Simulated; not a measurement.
## HfH: geometry relaxation (part 1 of 2)

- system: HfH (P6₃/mmc, 4 atoms in the cell)
- method: DFT r2SCAN, scalar-relativistic, plane waves, PAW, no spin polarisation

The structure derives from an entry of the Crystallography Open Database. It belongs to a series of runs on one base structure; here: 2 H put on empty site 1 of 1 host cells, relaxed. Figures and captions count atoms from 1; the log counts them from 0 in places.

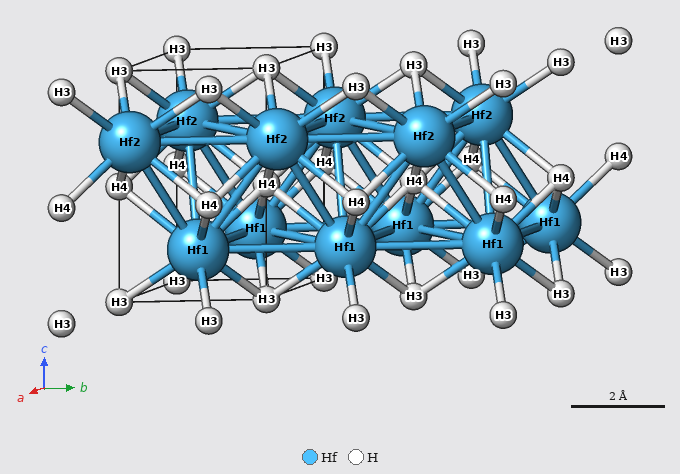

The structure as given in the input (ball-and-stick view of the cell of the calculation, repeated 2 × 3 × 1, seen slightly off an axis; atoms are numbered from 1 in the order of the input). Near neighbours in the crystal (not all of them lie inside the picture): Hf has 6 H at 2.24 Å and 12 Hf at 3.13 to 3.20 Å; H has 6 Hf at 2.24 Å.

Input:
```yaml
crystal:
  lattice:
    - [3.1983654345, 0.0, 0.0]
    - [-1.5991827172, 2.7698657169, 0.0]
    - [0.0, 0.0, 5.0499409082]
  atoms:
    - { symbol: Hf, position: [0.3333333333, 0.6666666667, 0.25] }
    - { symbol: Hf, position: [0.6666666667, 0.3333333333, 0.75] }
    - { symbol: H, position: [0.0, 0.0, 0.0] }
    - { symbol: H, position: [0.0, 0.0, 0.5] }
basis:
  ecutwfc: 500
kpoints:
  mp_grid: { grid: [6, 6, 4] }
hamiltonian:
  xc: r2scan
scf:
  occupations: { method: gaussian, width: 0.1 }
output:
  forces: true
  stress: true
  eigenvalues: true
relax:
  adjacent_minimum: "off"
  f_tol: 0.0325
  max_steps: 70
  cell: { stress_tol: 0.24 }
```

Machine: 2 threads of Arm Neoverse V2, 24 GiB of memory available, shared host.

Launch command:
```bash
dft run input.yaml --threads 2 --pin off --max-ram 5120MiB --backend cpu --events-out ev --progress --plain --runs-dir out
```

Log:
```
Engine: dft, aarch64-unknown-linux-gnu
Pseudopotentials: kind: paw
Pseudopotential: Hf, paw, valence charge 26, recommended cutoff 500 eV (meta_gga), Hf.paw
Pseudopotential: H, paw, valence charge 1, recommended cutoff 500 eV (meta_gga), H.paw
Functional definition: r2SCAN
  parameter k0 = 0.174
  parameter k1 = 0.065
  parameter a1 = 4.9479
  exchange = r2scan_x(k0 = k0, k1 = k1, a1 = a1)
  correlation = r2scan_c
Crystal: 4 atoms, lattice volume = 44.738 Å³
Basis set: ecut = 500 eV, 1117 PW (Γ), exchange–correlation on 96×96×160 points (64 copies of the dense FFT grid, shifted against one another)
Bands: 33, of which v1, the nominal top of the filled ones, is band 27 counted from 1 (26 counted from 0)
Symmetry: 24 space group operations
Space group: P63/mmc (ITA 194), of the structure as read, at distance tolerance 3.5e-5 Å
k-points: 21 of 144
Non-local potential: Hf, projectors of the file, l = 0: 3, l = 1: 2, l = 2: 2, l = 3: 3
Non-local potential: H, projectors of the file, l = 0: 2, l = 1: 1
PAW form: soft (Blöchl's): semilocal exchange-correlation on the pseudo side does not see the compensation charge
PAW frozen core: Hf, regenerated for the run's functional (the file was generated under x = pbe(κ = 0.804, μ = 0.2195149727645171), c = pbe(β = 0.06672455060314922))
PAW one-centre angular grid: Hf, 974 points (default); XC on 160 Gauss nodes
PAW one-centre angular grid: H, 302 points (default); XC on 160 Gauss nodes
Initial density: superposition of atomic densities (neutral atoms: chi_scale 0, normalization atom), corrected by the library's trained network
Initial wavefunctions: pseudopotential atomic-orbital guess
Functional: x = r2scan, c = r2scan; τ floored in thin density (d = 2e-4 eV/Å³)
SCF iter   1: F=—  HF=-31498.792318 eV  |F-HF|=—  |Δ(HF+E_count)|=         —  Δρ=1.15e-2  dr2=5.43e-2  dr2_τ=4.99e-2  ethr=1.77e-3  ⟨swp⟩=4.0  Hψ=2208  notcnv=0
preconditioner: auto → Resta (q_TF=auto, 2.815 Å⁻¹)  ε∞=5.4  [insulator: Δε(μ)=0.128 eV  Ē_g=18.684 eV  σ=0.100 eV  W_gap=0.62  n_scr=22 (ndim 8)  ℏωp=39.3 eV  f_vac=0.000  D(μ)=1.15/eV (n_scr^D=2)  ε∞_Penn≈5.4]
SCF iter   2: F=—  HF=-31498.830619 eV  |F-HF|=—  |Δ(HF+E_count)|=   3.83e-2  Δρ=6.01e-3  dr2=1.80e-2  dr2_τ=2.00e-3  ethr=1.01e-4  ⟨swp⟩=2.0  Hψ=1529  notcnv=0  defer=25
SCF iter   3: F=—  HF=-31498.829077 eV  |F-HF|=—  |Δ(HF+E_count)|=   1.54e-3  Δρ=4.41e-3  dr2=9.38e-3  dr2_τ=2.75e-4  ethr=3.34e-5  ⟨swp⟩=2.0  Hψ=971  notcnv=0  defer=25
SCF iter   4: F=—  HF=-31498.829616 eV  |F-HF|=—  |Δ(HF+E_count)|=   5.40e-4  Δρ=9.33e-4  dr2=5.19e-4  dr2_τ=2.69e-5  ethr=1.74e-5  ⟨swp⟩=2.0  Hψ=767  notcnv=0  defer=25
SCF iter   5: F=—  HF=-31498.829635 eV  |F-HF|=—  |Δ(HF+E_count)|=   1.84e-5  Δρ=1.78e-4  dr2=1.75e-5  dr2_τ=3.87e-7  ethr=9.61e-7  ⟨swp⟩=2.0  Hψ=763  notcnv=0  defer=25
SCF iter   6: F=—  HF=-31498.829635 eV  |F-HF|=—  |Δ(HF+E_count)|=   5.64e-8  Δρ=3.27e-5  dr2=4.80e-7  dr2_τ=1.73e-8  ethr=3.25e-8  ⟨swp⟩=2.5  Hψ=1132  notcnv=0  defer=25
SCF iter   7: F=-31498.829635 eV  HF=-31498.829635 eV  |F-HF|=6.52e-9  |Δ(HF+E_count)|=   3.24e-7  Δρ=5.86e-6  dr2=9.54e-9  dr2_τ=1.22e-9  ethr=1.85e-10  ⟨swp⟩=9.2  Hψ=3391  notcnv=0
SCF 1 converged in 7 iterations: F = -31498.829635 eV  dr2 = 9.54e-9
  greatest PAW one-centre occupation: 0.998 electrons in one spin orbital (limit 2), on the Hf atom at site 1 (counted from 0), in its partial waves of l = 3
relax step   1: F+E_penalty+E_count = -31498.82963521 eV  Δ(F+E_penalty+E_count) = +0.000e0 eV  max|allowed force component| = 4.163e-17 eV/Å  Δτ_max = 0.0000 Å  P = +7.041 GPa  Ω = 44.738 Å³  (7 SCF iters, dr2 threshold 1.00e-7 eV, accepted)
Crystal: 4 atoms, lattice volume = 48.060 Å³
Basis set: ecut = 500 eV, 1237 PW (Γ), exchange–correlation on 96×96×160 points (64 copies of the dense FFT grid, shifted against one another)
Initial density: handed on by an earlier stage of this run
Initial wavefunctions: those handed on with the density
iter 1 solved again at ethr=3.70e-5 eV; its pass at ethr=3.10e-3 eV (dr2=2.00e-2 eV) is discarded
SCF iter   1: F=—  HF=-31498.652393 eV  |F-HF|=—  |Δ(HF+E_count)|=         —  Δρ=6.89e-3  dr2=2.11e-2  dr2_τ=2.01e-1  ethr=3.70e-5  ⟨swp⟩=2.0  Hψ=3890  notcnv=0
preconditioner: auto → Kerker (q_TF=auto, 2.782 Å⁻¹)  [metal: Δε(μ)=0.111 eV  Ē_g=18.467 eV  σ=0.100 eV  W_gap=0.48  n_scr=22 (ndim 8)  ℏωp=37.9 eV  f_vac=0.000  D(μ)=1.89/eV (n_scr^D=22)]
SCF iter   2: F=—  HF=-31498.888846 eV  |F-HF|=—  |Δ(HF+E_count)|=   2.36e-1  Δρ=3.93e-3  dr2=6.46e-3  dr2_τ=5.34e-4  ethr=3.70e-5  ⟨swp⟩=2.0  Hψ=1386  notcnv=0
SCF iter   3: F=—  HF=-31498.889739 eV  |F-HF|=—  |Δ(HF+E_count)|=   8.93e-4  Δρ=1.76e-3  dr2=1.71e-3  dr2_τ=6.09e-5  ethr=1.20e-5  ⟨swp⟩=2.0  Hψ=1070  notcnv=0
SCF iter   4: F=—  HF=-31498.889994 eV  |F-HF|=—  |Δ(HF+E_count)|=   2.54e-4  Δρ=8.82e-4  dr2=3.76e-4  dr2_τ=1.81e-5  ethr=3.16e-6  ⟨swp⟩=2.0  Hψ=1259  notcnv=0
SCF iter   5: F=—  HF=-31498.889841 eV  |F-HF|=—  |Δ(HF+E_count)|=   1.53e-4  Δρ=5.11e-4  dr2=1.40e-4  dr2_τ=4.11e-6  ethr=6.96e-7  ⟨swp⟩=2.1  Hψ=1249  notcnv=0
SCF iter   6: F=—  HF=-31498.889852 eV  |F-HF|=—  |Δ(HF+E_count)|=   1.09e-5  Δρ=1.52e-4  dr2=1.05e-5  dr2_τ=1.20e-6  ethr=2.59e-7  ⟨swp⟩=2.0  Hψ=1255  notcnv=0
SCF iter   7: F=—  HF=-31498.889853 eV  |F-HF|=—  |Δ(HF+E_count)|=   1.08e-6  Δρ=6.95e-5  dr2=1.88e-6  dr2_τ=1.20e-7  ethr=1.94e-8  ⟨swp⟩=3.0  Hψ=1272  notcnv=0
SCF iter   8: F=-31498.889853 eV  HF=-31498.889853 eV  |F-HF|=7.46e-8  |Δ(HF+E_count)|=   1.97e-7  Δρ=2.71e-5  dr2=3.17e-7  dr2_τ=9.21e-9  ethr=7.41e-10  ⟨swp⟩=6.2  Hψ=3440  notcnv=0
SCF 2 converged in 8 iterations: F = -31498.889853 eV  dr2 = 3.17e-7
relax step   2: F+E_penalty+E_count = -31498.88985282 eV  Δ(F+E_penalty+E_count) = -6.022e-2 eV  max|allowed force component| = 9.252e-17 eV/Å  Δτ_max = 0.0000 Å  P = -3.916 GPa  Ω = 48.060 Å³  energy of the carried Pulay correction = -5.804e-4 eV  (8 SCF iters, dr2 threshold 4.00e-7 eV, accepted)
Crystal: 4 atoms, lattice volume = 46.604 Å³
Basis set: ecut = 500 eV, 1165 PW (Γ), exchange–correlation on 96×96×160 points (64 copies of the dense FFT grid, shifted against one another)
iter 1 solved again at ethr=7.56e-6 eV; its pass at ethr=3.10e-3 eV (dr2=4.08e-3 eV) is discarded
SCF iter   1: F=—  HF=-31498.858417 eV  |F-HF|=—  |Δ(HF+E_count)|=         —  Δρ=2.97e-3  dr2=4.01e-3  dr2_τ=3.56e-2  ethr=7.56e-6  ⟨swp⟩=1.9  Hψ=3625  notcnv=0
preconditioner: auto → Kerker (q_TF=auto, 2.796 Å⁻¹)  [metal: Δε(μ)=0.083 eV  Ē_g=18.357 eV  σ=0.100 eV  W_gap=0.39  n_scr=22 (ndim 8)  ℏωp=38.5 eV  f_vac=0.000  D(μ)=2.05/eV (n_scr^D=22)]
SCF iter   2: F=—  HF=-31498.906740 eV  |F-HF|=—  |Δ(HF+E_count)|=   4.83e-2  Δρ=1.44e-3  dr2=7.55e-4  dr2_τ=1.09e-4  ethr=7.42e-6  ⟨swp⟩=2.0  Hψ=1324  notcnv=0
SCF iter   3: F=—  HF=-31498.906805 eV  |F-HF|=—  |Δ(HF+E_count)|=   6.57e-5  Δρ=6.26e-4  dr2=1.83e-4  dr2_τ=7.20e-6  ethr=1.40e-6  ⟨swp⟩=2.9  Hψ=1278  notcnv=0
SCF iter   4: F=—  HF=-31498.906804 eV  |F-HF|=—  |Δ(HF+E_count)|=   1.20e-6  Δρ=2.40e-4  dr2=2.19e-5  dr2_τ=1.63e-6  ethr=3.38e-7  ⟨swp⟩=2.0  Hψ=1257  notcnv=0
SCF iter   5: F=—  HF=-31498.906796 eV  |F-HF|=—  |Δ(HF+E_count)|=   8.68e-6  Δρ=1.23e-4  dr2=6.85e-6  dr2_τ=4.64e-7  ethr=4.05e-8  ⟨swp⟩=2.0  Hψ=1251  notcnv=0
SCF iter   6: F=—  HF=-31498.906795 eV  |F-HF|=—  |Δ(HF+E_count)|=   5.05e-7  Δρ=4.58e-5  dr2=1.44e-6  dr2_τ=2.46e-8  ethr=1.27e-8  ⟨swp⟩=2.0  Hψ=1047  notcnv=0
SCF iter   7: F=-31498.906795 eV  HF=-31498.906795 eV  |F-HF|=1.41e-9  |Δ(HF+E_count)|=   1.01e-7  Δρ=2.26e-5  dr2=2.42e-7  dr2_τ=1.08e-8  ethr=7.41e-10  ⟨swp⟩=6.0  Hψ=3374  notcnv=0
SCF 3 converged in 7 iterations: F = -31498.906795 eV  dr2 = 2.42e-7
relax step   3: F+E_penalty+E_count = -31498.90679498 eV  Δ(F+E_penalty+E_count) = -1.694e-2 eV  max|allowed force component| = 5.089e-17 eV/Å  Δτ_max = 0.0000 Å  P = +0.314 GPa  Ω = 46.604 Å³  energy of the carried Pulay correction = -3.521e-4 eV  (7 SCF iters, dr2 threshold 4.00e-7 eV, accepted)
Crystal: 4 atoms, lattice volume = 46.714 Å³
Basis set: ecut = 500 eV, 1177 PW (Γ), exchange–correlation on 96×96×160 points (64 copies of the dense FFT grid, shifted against one another)
iter 1 solved again at ethr=1.30e-6 eV; its pass at ethr=3.10e-3 eV (dr2=7.05e-4 eV) is discarded
SCF iter   1: F=—  HF=-31498.906513 eV  |F-HF|=—  |Δ(HF+E_count)|=         —  Δρ=1.18e-3  dr2=7.87e-4  dr2_τ=1.93e-3  ethr=1.30e-6  ⟨swp⟩=2.1  Hψ=3260  notcnv=0
preconditioner: auto → Kerker (q_TF=auto, 2.795 Å⁻¹)  [metal: Δε(μ)=0.064 eV  Ē_g=18.402 eV  σ=0.100 eV  W_gap=0.35  n_scr=22 (ndim 8)  ℏωp=38.4 eV  f_vac=0.000  D(μ)=1.77/eV (n_scr^D=22)]
SCF iter   2: F=—  HF=-31498.908034 eV  |F-HF|=—  |Δ(HF+E_count)|=   1.52e-3  Δρ=4.21e-4  dr2=9.97e-5  dr2_τ=1.45e-5  ethr=1.30e-6  ⟨swp⟩=2.0  Hψ=1257  notcnv=0
SCF iter   3: F=—  HF=-31498.908044 eV  |F-HF|=—  |Δ(HF+E_count)|=   9.35e-6  Δρ=2.36e-4  dr2=3.67e-5  dr2_τ=7.52e-7  ethr=1.85e-7  ⟨swp⟩=1.6  Hψ=713  notcnv=0
SCF iter   4: F=—  HF=-31498.908040 eV  |F-HF|=—  |Δ(HF+E_count)|=   3.62e-6  Δρ=5.85e-5  dr2=1.85e-6  dr2_τ=8.28e-8  ethr=6.80e-8  ⟨swp⟩=2.0  Hψ=792  notcnv=0
SCF iter   5: F=—  HF=-31498.908040 eV  |F-HF|=—  |Δ(HF+E_count)|=   1.83e-7  Δρ=3.57e-5  dr2=5.88e-7  dr2_τ=4.83e-8  ethr=7.41e-10  ⟨swp⟩=7.0  Hψ=3518  notcnv=0
SCF iter   6: F=-31498.908040 eV  HF=-31498.908040 eV  |F-HF|=5.01e-8  |Δ(HF+E_count)|=   3.93e-8  Δρ=2.04e-5  dr2=2.87e-7  dr2_τ=5.51e-9  ethr=7.41e-10  ⟨swp⟩=4.2  Hψ=2476  notcnv=0
SCF 4 converged in 6 iterations: F = -31498.908040 eV  dr2 = 2.87e-7
relax step   4: F+E_penalty+E_count = -31498.90803982 eV  Δ(F+E_penalty+E_count) = -1.245e-3 eV  max|allowed force component| = 6.476e-17 eV/Å  Δτ_max = 0.0000 Å  P = -0.018 GPa  Ω = 46.714 Å³  energy of the carried Pulay correction = -3.646e-4 eV  (6 SCF iters, dr2 threshold 4.00e-7 eV, accepted)
Initial wavefunctions: pseudopotential atomic-orbital guess (no wavefunctions were taken with the density)
iter 1 solved again at ethr=1.18e-8 eV; its pass at ethr=3.10e-3 eV (dr2=6.36e-6 eV) is discarded
SCF iter   1: F=—  HF=-31498.908493 eV  |F-HF|=—  |Δ(HF+E_count)|=         —  Δρ=1.08e-4  dr2=4.63e-7  dr2_τ=1.34e-6  ethr=1.18e-8  ⟨swp⟩=3.4  Hψ=4327  notcnv=0
preconditioner: auto → Kerker (q_TF=auto, 2.795 Å⁻¹)  [metal: Δε(μ)=0.048 eV  Ē_g=18.399 eV  σ=0.100 eV  W_gap=0.26  n_scr=22 (ndim 8)  ℏωp=38.4 eV  f_vac=0.000  D(μ)=1.83/eV (n_scr^D=22)]
SCF iter   2: F=—  HF=-31498.908508 eV  |F-HF|=—  |Δ(HF+E_count)|=   1.43e-5  Δρ=5.76e-5  dr2=2.02e-7  dr2_τ=3.33e-7  ethr=8.58e-10  ⟨swp⟩=2.0  Hψ=1189  notcnv=0
SCF iter   3: F=—  HF=-31498.908512 eV  |F-HF|=—  |Δ(HF+E_count)|=   4.91e-6  Δρ=8.39e-6  dr2=3.81e-8  dr2_τ=2.94e-9  ethr=3.75e-10  ⟨swp⟩=2.0  Hψ=1218  notcnv=0
SCF iter   4: F=—  HF=-31498.908512 eV  |F-HF|=—  |Δ(HF+E_count)|=   9.22e-8  Δρ=8.43e-6  dr2=1.41e-8  dr2_τ=6.34e-9  ethr=7.05e-11  ⟨swp⟩=2.0  Hψ=1256  notcnv=0
SCF iter   5: F=-31498.908512 eV  HF=-31498.908512 eV  |F-HF|=3.37e-9  |Δ(HF+E_count)|=   8.72e-8  Δρ=1.41e-6  dr2=2.35e-10  dr2_τ=3.20e-10  ethr=1.71e-12  ⟨swp⟩=3.1  Hψ=2959  notcnv=0
SCF 5 converged in 5 iterations: F = -31498.908512 eV  dr2 = 2.35e-10
relax step   5: F+E_penalty+E_count = -31498.90851245 eV  Δ(F+E_penalty+E_count) = -4.726e-4 eV  max|allowed force component| = 3.238e-17 eV/Å  Δτ_max = 0.0000 Å  P = -0.008 GPa  Ω = 46.714 Å³  stress off target by 5.92e-2 GPa  SCF on the basis re-selected at this cell (its energy is not comparable with the rows above)  (5 SCF iters)
```

Cost: the r2SCAN cell relaxation behind this (4 atoms in its input) took 10 s on 2 threads of Arm Neoverse V2. The machine was shared with other jobs. The program was a development build.
